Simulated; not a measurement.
# SiO₂ (triplet): PBE, BLYP, r2SCAN, PBE0, B3LYP over vertical spin and charge gaps and displaced geometries, cc-pVDZ, part 2 of 3

Gaussian basis; cc-pVDZ, all electrons in the functionals. The steps go on from the part before.

**16. r2SCAN, displaced geometry v1**

File in.yaml:

```yaml
crystal:
  periodic: [false, false, false]
  atoms:
    - {symbol: Si, position_ang: [-0.012328, -0.478417, 0.017287]}
    - {symbol: O, position_ang: [-0.013161, 0.390254, -1.300409]}
    - {symbol: O, position_ang: [0.034803, 0.449564, 1.270064]}
basis:
  gaussian: {orbitals: cc-pVDZ}
magnetization: {spin_polarized: true, initial_magnetization: 2}
hamiltonian: {xc: {name: r2SCAN}}
```

Started as:

```
$ dft run in.yaml --threads 1 --pin off --events-out ev --progress --plain --max-ram 2393MiB
```

The program printed, cut to the lines that bear on the results:

```text
Functional definition: r2SCAN
  name "r2SCAN"
  cite "Furness, Kaplan, Ning, Perdew & Sun, J. Phys. Chem. Lett. 11, 8208 (2020) doi:10.1021/acs.jpclett.0c02405"
  cite "Furness, Kaplan, Ning, Perdew & Sun, J. Phys. Chem. Lett. 11, 9248 (2020) doi:10.1021/acs.jpclett.0c03077"
  parent r2scan
[...]
508 factors; their error is unknown
[...]
mean field -11966.57870895 eV, -439.7636563157 hartree, gradient 1.6e-5 eV, S^2 2.013232; 4 other end points of the search recorded, 0 dependent functions left out
reference -11966.57871663 eV, -439.7636565979 hartree; 16, 14 occupied and 30, 32 virtual orbitals, 508 factors
Total energy: -11966.57871663 eV, -439.7636565979 hartree
```

Run time: 5.5 s. Hardware: 1 thread of Arm Neoverse V2, shared host.

From the report: ⟨S²⟩ of the determinant 2.013 (pure triplet: 2.00).

From charge 0, triplet: +0.9 kcal/mol.

**17. r2SCAN, displaced geometry v2**

File in.yaml:

```yaml
crystal:
  periodic: [false, false, false]
  atoms:
    - {symbol: Si, position_ang: [0.067404, -0.467047, -0.003996]}
    - {symbol: O, position_ang: [-0.097471, 0.426141, -1.298945]}
    - {symbol: O, position_ang: [-0.020850, 0.393717, 1.305960]}
basis:
  gaussian: {orbitals: cc-pVDZ}
magnetization: {spin_polarized: true, initial_magnetization: 2}
hamiltonian: {xc: {name: r2SCAN}}
output: {forces: true}
```

The command is unchanged.

The program printed:

```text
Functional definition: r2SCAN
  name "r2SCAN"
  cite "Furness, Kaplan, Ning, Perdew & Sun, J. Phys. Chem. Lett. 11, 8208 (2020) doi:10.1021/acs.jpclett.0c02405"
  cite "Furness, Kaplan, Ning, Perdew & Sun, J. Phys. Chem. Lett. 11, 9248 (2020) doi:10.1021/acs.jpclett.0c03077"
  parent r2scan
  parameter k0 = 0.174
  parameter k1 = 0.065
  parameter a1 = 4.9479
  exchange = r2scan_x(k0 = k0, k1 = k1, a1 = a1)
  correlation = r2scan_c
508 factors; their error is unknown
mean field evaluation 1: about -11960.0995 eV, gradient 4.0e1 eV
mean field evaluation 2: about -11922.7621 eV, gradient 9.8e1 eV
mean field evaluation 4: about -11961.9867 eV, gradient 3.2e1 eV
mean field evaluation 8: about -11966.6362 eV, gradient 1.2e-1 eV
mean field evaluation 16: about -11966.6103 eV, gradient 4.8e-4 eV
mean field evaluation 32: about -11966.0984 eV, gradient 6.7e-1 eV
mean field -11966.61026212 eV, -439.7648158731 hartree, gradient 3.0e-5 eV, S^2 2.013530; 4 other end points of the search recorded, 0 dependent functions left out
the calculation of the forces begins
reference -11966.61026979 eV, -439.7648161549 hartree; 16, 14 occupied and 30, 32 virtual orbitals, 508 factors
Total energy: -11966.61026979 eV, -439.7648161549 hartree
Atom 0 at     0.067404    -0.467047    -0.003996 Å, force     0.272042    -1.940884    -0.308638 eV/Å
Atom 1 at    -0.097471     0.426141    -1.298945 Å, force    -0.166329     0.890966    -1.359250 eV/Å
Atom 2 at    -0.020850     0.393717     1.305960 Å, force    -0.105713     1.049918     1.667889 eV/Å
Dipole moment:     0.068225    -0.475145    -0.016650 e Å
```

It took 6 s on 1 thread of Arm Neoverse V2, shared host.

From the report: ⟨S²⟩ of the determinant 2.014 (pure triplet: 2.00).

From charge 0, triplet: +0.2 kcal/mol.

**18. PBE0, charge 0, triplet**

File in.yaml:

```yaml
crystal:
  periodic: [false, false, false]
  atoms:
    - {symbol: Si, position_ang: [0.000000, -0.471221, 0.000000]}
    - {symbol: O, position_ang: [0.000000, 0.413593, -1.306543]}
    - {symbol: O, position_ang: [0.000000, 0.413593, 1.306543]}
basis:
  gaussian: {orbitals: cc-pVDZ}
magnetization: {spin_polarized: true, initial_magnetization: 2}
hamiltonian: {xc: {name: PBE0}}
output: {forces: true, orbitals: {seedname: orbitals}}
```

Launched as before.

The program printed:

```text
Functional definition: PBE0
  name "PBE0"
  cite "Adamo & Barone, J. Chem. Phys. 110, 6158 (1999) doi:10.1063/1.478522"
  cite "Perdew, Burke & Ernzerhof, Phys. Rev. Lett. 77, 3865 (1996) doi:10.1103/PhysRevLett.77.3865"
  parent pbe
  parameter a = 0.25
  parameter kappa = 0.804
  parameter beta = 0.06672455060314922
  exchange = (1 - a)*pbe_x(kappa = kappa, mu = beta*pi^2/3) + a*exact_x
  correlation = pbe_c(beta = beta)
443 factors; integrals over basis functions are off by at most 3.6e-4 eV
mean field evaluation 1: about -11955.6950 eV, gradient 3.7e1 eV
mean field evaluation 2: about -11938.0561 eV, gradient 7.4e1 eV
mean field evaluation 4: about -11961.2207 eV, gradient 1.4e0 eV
mean field evaluation 8: about -11961.3171 eV, gradient 1.1e-1 eV
mean field evaluation 16: about -11961.3179 eV, gradient 7.6e-4 eV
mean field -11961.31793795 eV, -439.5703265472 hartree, gradient 6.6e-6 eV, S^2 2.014505; 2 other end points of the search recorded, 0 dependent functions left out
the calculation of the forces begins
reference -11961.31795483 eV, -439.5703271676 hartree; 16, 14 occupied and 30, 32 virtual orbitals, 443 factors
Total energy: -11961.31795483 eV, -439.5703271676 hartree
Atom 0 at     0.000000    -0.471221     0.000000 Å, force     0.000000    -1.795999     0.000000 eV/Å
Atom 1 at     0.000000     0.413593    -1.306543 Å, force    -0.000000     0.898000    -1.312846 eV/Å
Atom 2 at     0.000000     0.413593     1.306543 Å, force    -0.000000     0.898000     1.312846 eV/Å
Dipole moment:    -0.000000    -0.464469     0.000000 e Å
```

Wall time 1.8 s (1 thread of Arm Neoverse V2, shared host).

From the report: ⟨S²⟩ of the determinant 2.015 (pure triplet: 2.00).

**19. PBE0, charge 0, singlet**

in.yaml, as its differences from that of step 18:

```diff
@@ -8,3 +8,3 @@
   gaussian: {orbitals: cc-pVDZ}
-magnetization: {spin_polarized: true, initial_magnetization: 2}
+magnetization: {spin_polarized: true, initial_magnetization: 0}
 hamiltonian: {xc: {name: PBE0}}
```

Launched as before.

The program printed:

```text
Functional definition: PBE0
  name "PBE0"
  cite "Adamo & Barone, J. Chem. Phys. 110, 6158 (1999) doi:10.1063/1.478522"
  cite "Perdew, Burke & Ernzerhof, Phys. Rev. Lett. 77, 3865 (1996) doi:10.1103/PhysRevLett.77.3865"
  parent pbe
  parameter a = 0.25
  parameter kappa = 0.804
  parameter beta = 0.06672455060314922
  exchange = (1 - a)*pbe_x(kappa = kappa, mu = beta*pi^2/3) + a*exact_x
  correlation = pbe_c(beta = beta)
443 factors; integrals over basis functions are off by at most 3.6e-4 eV
mean field evaluation 1: about -11947.0916 eV, gradient 5.6e1 eV
mean field evaluation 2: about -11857.5650 eV, gradient 1.4e2 eV
mean field evaluation 4: about -11960.7039 eV, gradient 1.0e1 eV
mean field evaluation 8: about -11961.2932 eV, gradient 3.5e-1 eV
mean field evaluation 16: about -11961.2942 eV, gradient 1.4e-4 eV
mean field evaluation 32: about -11950.1838 eV, gradient 5.0e1 eV
mean field evaluation 64: about -11885.7326 eV, gradient 1.3e2 eV
mean field evaluation 96: about -11961.2942 eV, gradient 2.2e-3 eV
mean field -11961.51460133 eV, -439.5775537929 hartree, gradient 1.5e-5 eV, S^2 0.629069; 6 other end points of the search recorded, 0 dependent functions left out
the calculation of the forces begins
reference -11961.51461877 eV, -439.5775544340 hartree; 15, 15 occupied and 31, 31 virtual orbitals, 443 factors
Total energy: -11961.51461877 eV, -439.5775544340 hartree
Atom 0 at     0.000000    -0.471221     0.000000 Å, force     0.000000     1.500279    -0.000005 eV/Å
Atom 1 at     0.000000     0.413593    -1.306543 Å, force    -0.000000    -0.750142    -1.612558 eV/Å
Atom 2 at     0.000000     0.413593     1.306543 Å, force    -0.000000    -0.750138     1.612563 eV/Å
Dipole moment:    -0.000000    -0.581277     0.000001 e Å
```

Wall time 5.5 s (1 thread of Arm Neoverse V2, shared host).

From the report: ⟨S²⟩ of the determinant 0.629 (pure singlet: 0.00). The determinant of PBE0 (⟨S²⟩ 0.63) is far from a pure spin state, so its energy mixes those of several spin states; that is harmless only where they are near-degenerate.

From charge 0, triplet: -4.5 kcal/mol.

The fields below are evaluated on a grid from the run's orbitals.

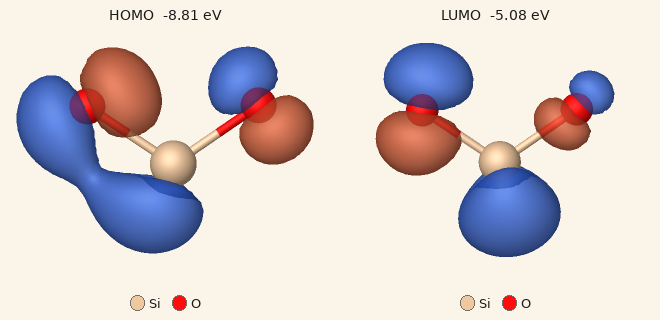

Frontier orbitals at PBE0/cc-pVDZ (alpha spin); each surface holds 70 % of the orbital's density, blue and red mark the sign.

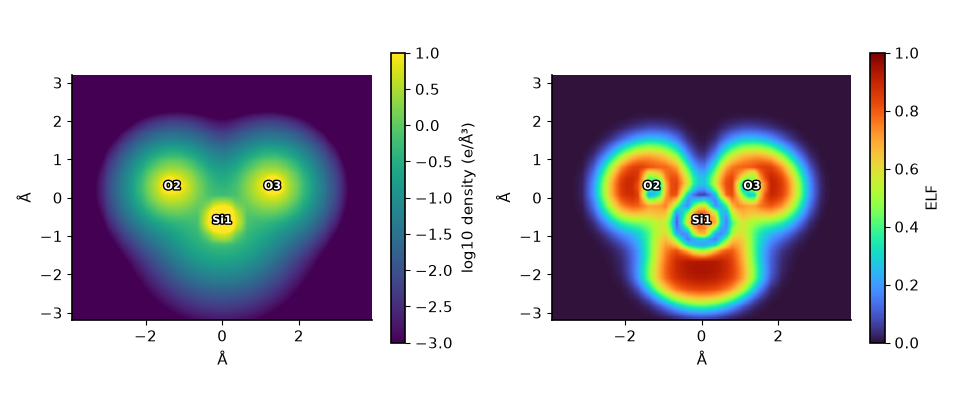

Density (left) and ELF (right) in a plane through or near 3 of the atoms.

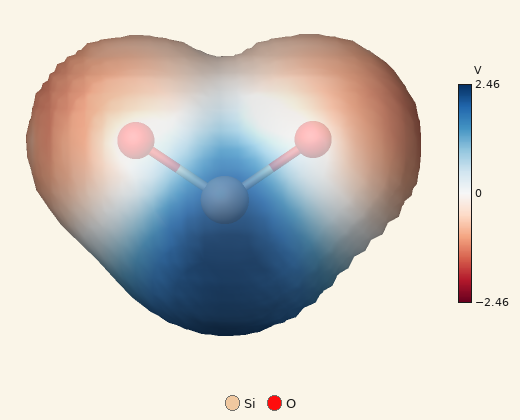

The potential that a unit positive charge feels on the 0.002 e/bohr³ surface, from -1.22 V near O2 to 2.46 V near Si1.

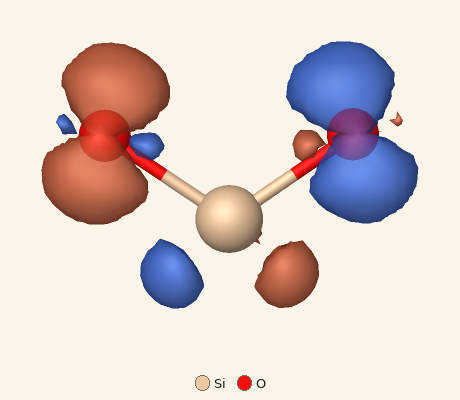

Spin density at ±0.07 e/Å³ (alpha excess blue, beta excess red).

**20. PBE0, charge 0, quintet**

in.yaml, as its differences from that of step 19:

```diff
@@ -8,3 +8,3 @@
   gaussian: {orbitals: cc-pVDZ}
-magnetization: {spin_polarized: true, initial_magnetization: 0}
+magnetization: {spin_polarized: true, initial_magnetization: 4}
 hamiltonian: {xc: {name: PBE0}}
```

Launched as before.

The program printed:

```text
Functional definition: PBE0
  name "PBE0"
  cite "Adamo & Barone, J. Chem. Phys. 110, 6158 (1999) doi:10.1063/1.478522"
  cite "Perdew, Burke & Ernzerhof, Phys. Rev. Lett. 77, 3865 (1996) doi:10.1103/PhysRevLett.77.3865"
  parent pbe
  parameter a = 0.25
  parameter kappa = 0.804
  parameter beta = 0.06672455060314922
  exchange = (1 - a)*pbe_x(kappa = kappa, mu = beta*pi^2/3) + a*exact_x
  correlation = pbe_c(beta = beta)
443 factors; integrals over basis functions are off by at most 3.6e-4 eV
mean field evaluation 1: about -11954.7300 eV, gradient 1.8e1 eV
mean field evaluation 2: about -11953.8367 eV, gradient 2.4e1 eV
mean field evaluation 4: about -11956.0750 eV, gradient 3.8e-1 eV
mean field evaluation 8: about -11956.1725 eV, gradient 3.9e-2 eV
mean field evaluation 16: about -11956.1726 eV, gradient 4.1e-4 eV
mean field evaluation 32: about -11956.5304 eV, gradient 6.2e-3 eV
mean field evaluation 64: about -11956.3791 eV, gradient 2.9e0 eV
mean field -11956.53038689 eV, -439.3943872909 hartree, gradient 1.4e-8 eV, S^2 6.008331; 6 other end points of the search recorded, 0 dependent functions left out
the calculation of the forces begins
reference -11956.53040666 eV, -439.3943880175 hartree; 17, 13 occupied and 29, 33 virtual orbitals, 443 factors
Total energy: -11956.53040666 eV, -439.3943880175 hartree
Atom 0 at     0.000000    -0.471221     0.000000 Å, force     0.000000    -7.463068    -0.000000 eV/Å
Atom 1 at     0.000000     0.413593    -1.306543 Å, force    -0.000000     3.731534    -4.816296 eV/Å
Atom 2 at     0.000000     0.413593     1.306543 Å, force     0.000000     3.731534     4.816296 eV/Å
Dipole moment:    -0.000000    -0.165678     0.000000 e Å
```

It took 9.5 s on 1 thread of Arm Neoverse V2, shared host.

From the report: ⟨S²⟩ of the determinant 6.008 (pure quintet: 6.00).

From charge 0, triplet: +110.4 kcal/mol.

**21. PBE0, charge 1, doublet**

in.yaml, as its differences from that of step 20:

```diff
@@ -8,4 +8,5 @@
   gaussian: {orbitals: cc-pVDZ}
-magnetization: {spin_polarized: true, initial_magnetization: 4}
+total_charge: 1
+magnetization: {spin_polarized: true, initial_magnetization: 1}
 hamiltonian: {xc: {name: PBE0}}
-output: {forces: true, orbitals: {seedname: orbitals}}
+output: {orbitals: {seedname: orbitals}}
```

The command is unchanged.

The program printed, cut to the lines that bear on the results:

```text
Functional definition: PBE0
  name "PBE0"
  cite "Adamo & Barone, J. Chem. Phys. 110, 6158 (1999) doi:10.1063/1.478522"
  cite "Perdew, Burke & Ernzerhof, Phys. Rev. Lett. 77, 3865 (1996) doi:10.1103/PhysRevLett.77.3865"
  parent pbe
[...]
441 factors; integrals over basis functions are off by at most 3.6e-4 eV
[...]
mean field -11950.55771447 eV, -439.1748956279 hartree, gradient 4.4e-6 eV, S^2 1.116224; 3 other end points of the search recorded, 0 dependent functions left out
reference -11950.55773236 eV, -439.1748962851 hartree; 15, 14 occupied and 31, 32 virtual orbitals, 441 factors
Total energy: -11950.55773236 eV, -439.1748962851 hartree
```

It took 2.8 s on 1 thread of Arm Neoverse V2, shared host.

From the report: ⟨S²⟩ of the determinant 1.116 (pure doublet: 0.75).

From charge 0, triplet: +248.1 kcal/mol.

**22. PBE0, charge 1, quartet**

in.yaml, as its differences from that of step 21:

```diff
@@ -9,4 +9,4 @@
 total_charge: 1
-magnetization: {spin_polarized: true, initial_magnetization: 1}
+magnetization: {spin_polarized: true, initial_magnetization: 3}
 hamiltonian: {xc: {name: PBE0}}
-output: {orbitals: {seedname: orbitals}}
+output: {forces: true, orbitals: {seedname: orbitals}}
```

Launched as before.

The program printed:

```text
Functional definition: PBE0
  name "PBE0"
  cite "Adamo & Barone, J. Chem. Phys. 110, 6158 (1999) doi:10.1063/1.478522"
  cite "Perdew, Burke & Ernzerhof, Phys. Rev. Lett. 77, 3865 (1996) doi:10.1103/PhysRevLett.77.3865"
  parent pbe
  parameter a = 0.25
  parameter kappa = 0.804
  parameter beta = 0.06672455060314922
  exchange = (1 - a)*pbe_x(kappa = kappa, mu = beta*pi^2/3) + a*exact_x
  correlation = pbe_c(beta = beta)
443 factors; integrals over basis functions are off by at most 3.6e-4 eV
mean field evaluation 1: about -11940.2534 eV, gradient 4.6e1 eV
mean field evaluation 2: about -11919.5591 eV, gradient 8.2e1 eV
mean field evaluation 4: about -11949.2148 eV, gradient 1.4e0 eV
mean field evaluation 8: about -11949.3062 eV, gradient 1.4e-1 eV
mean field evaluation 16: about -11949.3063 eV, gradient 9.2e-5 eV
mean field evaluation 32: about -11949.5979 eV, gradient 1.2e-3 eV
mean field evaluation 64: about -11949.3063 eV, gradient 1.7e-3 eV
mean field -11949.59790216 eV, -439.1396231761 hartree, gradient 4.2e-6 eV, S^2 3.765423; 6 other end points of the search recorded, 0 dependent functions left out
the calculation of the forces begins
reference -11949.59791950 eV, -439.1396238133 hartree; 16, 13 occupied and 30, 33 virtual orbitals, 443 factors
Total energy: -11949.59791950 eV, -439.1396238133 hartree
Atom 0 at     0.000000    -0.471221     0.000000 Å, force     0.000000    -5.006155    -0.000000 eV/Å
Atom 1 at     0.000000     0.413593    -1.306543 Å, force     0.000001     2.503077    -3.174474 eV/Å
Atom 2 at     0.000000     0.413593     1.306543 Å, force    -0.000001     2.503077     3.174474 eV/Å
Dipole moment:     0.000000    -0.543380     0.000000 e Å
```

Run time: 6.5 s. Hardware: 1 thread of Arm Neoverse V2, shared host.

From the report: ⟨S²⟩ of the determinant 3.765 (pure quartet: 3.75).

From charge 0, triplet: +270.3 kcal/mol.

**23. PBE0, displaced geometry v1**

File in.yaml:

```yaml
crystal:
  periodic: [false, false, false]
  atoms:
    - {symbol: Si, position_ang: [-0.012328, -0.478417, 0.017287]}
    - {symbol: O, position_ang: [-0.013161, 0.390254, -1.300409]}
    - {symbol: O, position_ang: [0.034803, 0.449564, 1.270064]}
basis:
  gaussian: {orbitals: cc-pVDZ}
magnetization: {spin_polarized: true, initial_magnetization: 2}
hamiltonian: {xc: {name: PBE0}}
output: {orbitals: {seedname: orbitals}}
```

Launched as before.

The program printed, cut to the lines that bear on the results:

```text
Functional definition: PBE0
  name "PBE0"
  cite "Adamo & Barone, J. Chem. Phys. 110, 6158 (1999) doi:10.1063/1.478522"
  cite "Perdew, Burke & Ernzerhof, Phys. Rev. Lett. 77, 3865 (1996) doi:10.1103/PhysRevLett.77.3865"
  parent pbe
[...]
443 factors; integrals over basis functions are off by at most 3.6e-4 eV
[...]
mean field -11961.28188624 eV, -439.5690016713 hartree, gradient 1.0e-5 eV, S^2 2.013963; 3 other end points of the search recorded, 0 dependent functions left out
reference -11961.28190311 eV, -439.5690022911 hartree; 16, 14 occupied and 30, 32 virtual orbitals, 443 factors
Total energy: -11961.28190311 eV, -439.5690022911 hartree
```

Wall time 1.8 s (1 thread of Arm Neoverse V2, shared host).

From the report: ⟨S²⟩ of the determinant 2.014 (pure triplet: 2.00).

From charge 0, triplet: +0.8 kcal/mol.

**24. PBE0, displaced geometry v2**

File in.yaml:

```yaml
crystal:
  periodic: [false, false, false]
  atoms:
    - {symbol: Si, position_ang: [0.067404, -0.467047, -0.003996]}
    - {symbol: O, position_ang: [-0.097471, 0.426141, -1.298945]}
    - {symbol: O, position_ang: [-0.020850, 0.393717, 1.305960]}
basis:
  gaussian: {orbitals: cc-pVDZ}
magnetization: {spin_polarized: true, initial_magnetization: 2}
hamiltonian: {xc: {name: PBE0}}
output: {forces: true, orbitals: {seedname: orbitals}}
```

The command is unchanged.

The program printed:

```text
Functional definition: PBE0
  name "PBE0"
  cite "Adamo & Barone, J. Chem. Phys. 110, 6158 (1999) doi:10.1063/1.478522"
  cite "Perdew, Burke & Ernzerhof, Phys. Rev. Lett. 77, 3865 (1996) doi:10.1103/PhysRevLett.77.3865"
  parent pbe
  parameter a = 0.25
  parameter kappa = 0.804
  parameter beta = 0.06672455060314922
  exchange = (1 - a)*pbe_x(kappa = kappa, mu = beta*pi^2/3) + a*exact_x
  correlation = pbe_c(beta = beta)
443 factors; integrals over basis functions are off by at most 3.6e-4 eV
mean field evaluation 1: about -11955.6822 eV, gradient 3.7e1 eV
mean field evaluation 2: about -11937.8338 eV, gradient 7.4e1 eV
mean field evaluation 4: about -11960.3525 eV, gradient 1.4e1 eV
mean field evaluation 8: about -11961.3085 eV, gradient 1.8e-1 eV
mean field evaluation 16: about -11961.3102 eV, gradient 1.7e-3 eV
mean field evaluation 32: about -11960.1902 eV, gradient 6.9e0 eV
mean field -11961.31020153 eV, -439.5700422391 hartree, gradient 1.0e-5 eV, S^2 2.014386; 3 other end points of the search recorded, 0 dependent functions left out
the calculation of the forces begins
reference -11961.31021842 eV, -439.5700428596 hartree; 16, 14 occupied and 30, 32 virtual orbitals, 443 factors
Total energy: -11961.31021842 eV, -439.5700428596 hartree
Atom 0 at     0.067404    -0.467047    -0.003996 Å, force     0.264482    -1.875854    -0.242025 eV/Å
Atom 1 at    -0.097471     0.426141    -1.298945 Å, force    -0.162535     0.879323    -1.282802 eV/Å
Atom 2 at    -0.020850     0.393717     1.305960 Å, force    -0.101946     0.996531     1.524827 eV/Å
Dipole moment:     0.066180    -0.462035    -0.022086 e Å
```

Run time: 2.4 s. Hardware: 1 thread of Arm Neoverse V2, shared host.

From the report: ⟨S²⟩ of the determinant 2.014 (pure triplet: 2.00).

From charge 0, triplet: +0.2 kcal/mol.

**25. B3LYP, charge 0, triplet**

File in.yaml:

```yaml
crystal:
  periodic: [false, false, false]
  atoms:
    - {symbol: Si, position_ang: [0.000000, -0.471221, 0.000000]}
    - {symbol: O, position_ang: [0.000000, 0.413593, -1.306543]}
    - {symbol: O, position_ang: [0.000000, 0.413593, 1.306543]}
basis:
  gaussian: {orbitals: cc-pVDZ}
magnetization: {spin_polarized: true, initial_magnetization: 2}
hamiltonian: {xc: {name: B3LYP}}
```

Launched as before.

The program printed, cut to the lines that bear on the results:

```text
Functional definition: B3LYP
  name "B3LYP"
  cite "Stephens, Devlin, Chabalowski & Frisch, J. Phys. Chem. 98, 11623 (1994) doi:10.1021/j100096a001"
  cite "Becke, Phys. Rev. A 38, 3098 (1988) doi:10.1103/PhysRevA.38.3098"
  cite "Lee, Yang & Parr, Phys. Rev. B 37, 785 (1988) doi:10.1103/PhysRevB.37.785"
  cite "Vosko, Wilk & Nusair, Can. J. Phys. 58, 1200 (1980) doi:10.1139/p80-159"
[...]
443 factors; integrals over basis functions are off by at most 3.6e-4 eV
[...]
mean field -11969.50574177 eV, -439.8712227878 hartree, gradient 4.1e-6 eV, S^2 2.012118; 1 other end points of the search recorded, 0 dependent functions left out
reference -11969.50589835 eV, -439.8712285419 hartree; 16, 14 occupied and 30, 32 virtual orbitals, 443 factors
Total energy: -11969.50589835 eV, -439.8712285419 hartree
```

Run time: 1.6 s. Hardware: 1 thread of Arm Neoverse V2, shared host.

From the report: ⟨S²⟩ of the determinant 2.012 (pure triplet: 2.00).

**26. B3LYP, charge 0, singlet**

in.yaml, as its differences from that of step 25:

```diff
@@ -8,3 +8,3 @@
   gaussian: {orbitals: cc-pVDZ}
-magnetization: {spin_polarized: true, initial_magnetization: 2}
+magnetization: {spin_polarized: true, initial_magnetization: 0}
 hamiltonian: {xc: {name: B3LYP}}
```

Same command.

The program printed, cut to the lines that bear on the results:

```text
Functional definition: B3LYP
  name "B3LYP"
  cite "Stephens, Devlin, Chabalowski & Frisch, J. Phys. Chem. 98, 11623 (1994) doi:10.1021/j100096a001"
  cite "Becke, Phys. Rev. A 38, 3098 (1988) doi:10.1103/PhysRevA.38.3098"
  cite "Lee, Yang & Parr, Phys. Rev. B 37, 785 (1988) doi:10.1103/PhysRevB.37.785"
  cite "Vosko, Wilk & Nusair, Can. J. Phys. 58, 1200 (1980) doi:10.1139/p80-159"
[...]
443 factors; integrals over basis functions are off by at most 3.6e-4 eV
[...]
mean field -11969.73259870 eV, -439.8795596262 hartree, gradient 1.3e-5 eV, S^2 0.582474; 8 other end points of the search recorded, 0 dependent functions left out
reference -11969.73275807 eV, -439.8795654829 hartree; 15, 15 occupied and 31, 31 virtual orbitals, 443 factors
Total energy: -11969.73275807 eV, -439.8795654829 hartree
```

Wall time 4.7 s (1 thread of Arm Neoverse V2, shared host).

From the report: ⟨S²⟩ of the determinant 0.582 (pure singlet: 0.00). The determinant of B3LYP (⟨S²⟩ 0.58) is far from a pure spin state, so its energy mixes those of several spin states; that is harmless only where they are near-degenerate.

From charge 0, triplet: -5.2 kcal/mol.

**27. B3LYP, charge 0, quintet**

in.yaml, as its differences from that of step 26:

```diff
@@ -8,3 +8,3 @@
   gaussian: {orbitals: cc-pVDZ}
-magnetization: {spin_polarized: true, initial_magnetization: 0}
+magnetization: {spin_polarized: true, initial_magnetization: 4}
 hamiltonian: {xc: {name: B3LYP}}
```

Same command.

The program printed, cut to the lines that bear on the results:

```text
Functional definition: B3LYP
  name "B3LYP"
  cite "Stephens, Devlin, Chabalowski & Frisch, J. Phys. Chem. 98, 11623 (1994) doi:10.1021/j100096a001"
  cite "Becke, Phys. Rev. A 38, 3098 (1988) doi:10.1103/PhysRevA.38.3098"
  cite "Lee, Yang & Parr, Phys. Rev. B 37, 785 (1988) doi:10.1103/PhysRevB.37.785"
  cite "Vosko, Wilk & Nusair, Can. J. Phys. 58, 1200 (1980) doi:10.1139/p80-159"
[...]
443 factors; integrals over basis functions are off by at most 3.6e-4 eV
[...]
mean field -11964.46070493 eV, -439.6858211035 hartree, gradient 1.7e-6 eV, S^2 6.009436; 6 other end points of the search recorded, 0 dependent functions left out
reference -11964.46086742 eV, -439.6858270747 hartree; 17, 13 occupied and 29, 33 virtual orbitals, 443 factors
Total energy: -11964.46086742 eV, -439.6858270747 hartree
```

It took 7 s on 1 thread of Arm Neoverse V2, shared host.

From the report: ⟨S²⟩ of the determinant 6.009 (pure quintet: 6.00).

From charge 0, triplet: +116.3 kcal/mol.

(Continued in part 3 of 3.)
